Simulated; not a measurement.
# GeN+ (singlet): inputs that go wrong at distance Ge1–N2 = 2.634 Å

2 inputs are run for GeN+ (singlet) as typed; the log has to tell whether the result can be used and what must change.

Program: an electronic-structure code, Gaussian basis. Level of theory: the settings change from run to run. These are calculated values, not measurements.

### 1 What is computed

The geometry derives from a PBE0/def2-TZVP stationary point (not a proven minimum). One bond is set to the value named and the two fragments are kept rigid. No spin-orbit coupling is included. The filled d shell of Ge counts as core when cores are frozen.

2 atoms, charge 1, spin multiplicity 1.

Atoms are counted from 1 here; the program's logs count them from 0.

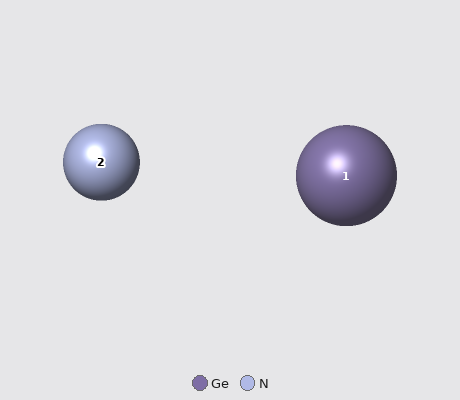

The geometry (germanium purple, nitrogen light blue); atoms are numbered from 1 in the order of the file.

### 2 Try 1

File in.yaml:

```yaml
crystal:
  periodic: [false, false, false]
  atoms:
    - {symbol: Ge, position_ang: [0.000000, 0.000000, 0.000000]}
    - {symbol: N, position_ang: [0.000000, 0.000000, 2.634000]}
basis:
  gaussian: {orbitals: 6-31G, fitting: {mean_field: def2-universal-jkfit}, point_charges: [{charge: -1.00, position_ang: [4.084, 0.867, -0.344]}]}
total_charge: 1
correlation: {active_space: {window: {electrons: 6, orbitals: 2}}}
accuracy: high
```

Run with:

```sh
> dft run in.yaml --threads 1 --pin off --events-out ev --progress --plain --max-ram 2393MiB
```

Log:

```text
Functional definition: HF
  name "HF"
  cite "Fock, Z. Phys. 61, 126 (1930) doi:10.1007/BF01340294"
  parent pbe
  exchange = exact_x
  correlation = 0
343 factors; integrals over basis functions are off by at most 3.4e-3 eV
mean field evaluation 1: about -57917.8673 eV, gradient 6.3e1 eV
mean field evaluation 2: about -57847.8988 eV, gradient 1.0e2 eV
mean field evaluation 4: about -57930.6517 eV, gradient 1.5e1 eV
mean field evaluation 8: about -57931.9027 eV, gradient 9.5e-1 eV
mean field evaluation 16: about -57933.8621 eV, gradient 3.8e0 eV
mean field evaluation 32: about -57934.4725 eV, gradient 4.3e0 eV
mean field evaluation 64: about -57933.9480 eV, gradient 1.1e1 eV
mean field evaluation 96: about -57932.0052 eV, gradient 3.1e0 eV
mean field -57934.70379486 eV, -2129.0610949086 hartree, gradient 3.0e-8 eV, S^2 0.000000; 9 other end points of the search recorded, 0 dependent functions left out
reference -57934.70379486 eV, -2129.0610949086 hartree; 19, 19 occupied and 19, 19 virtual orbitals, 343 factors
Error: 6 electrons in 2 orbitals form no window around the highest filled level of the reference
```

Wall time 0.81 s (1 thread of Arm Neoverse V1, shared host).

What is wrong: The run stopped with an error. The active window can't be built from these electrons and orbitals. To mend it, choose counts that fit the spin, the electrons and the basis.

### 3 Try 2

File in.yaml:

```yaml
crystal:
  periodic: [false, false, false]
  atoms:
    - {symbol: Ge, position_ang: [0.000000, 0.000000, 0.000000]}
    - {symbol: N, position_ang: [0.000000, 0.000000, 2.634000]}
basis:
  gaussian: {orbitals: STO-3G, fitting: {mean_field: def2-universal-jkfit}}
total_charge: 1
correlation: {method: sc_nevpt2, electrons: outside_noble_gas, active_space: {window: {electrons: 2, orbitals: 2}}}
magnetization: {spin_polarized: true, initial_magnetization: 0}
```

The command is unchanged.

Log:

```text
Error: invalid value for `correlation.active_space`: it starts from restricted Hartree–Fock orbitals; set hamiltonian.xc: hf without magnetization.spin_polarized
```

Wall time 0.03 s (1 thread of Arm Neoverse V1, shared host).

What is wrong: The run was refused. An active space is asked on unrestricted orbitals. Fix: drop spin_polarized: true.

### 4 How the runs ended

```csv
try,level,ended,cause,time
1,"CASSCF(6,2)/6-31G",stopped by an error,the active window can't be built from these electrons and orbitals,0.81 s
2,"NEVPT2(2,2)/STO-3G",refused,an active space is asked on unrestricted orbitals,0.03 s
```

1 stopped by an error, 1 refused.
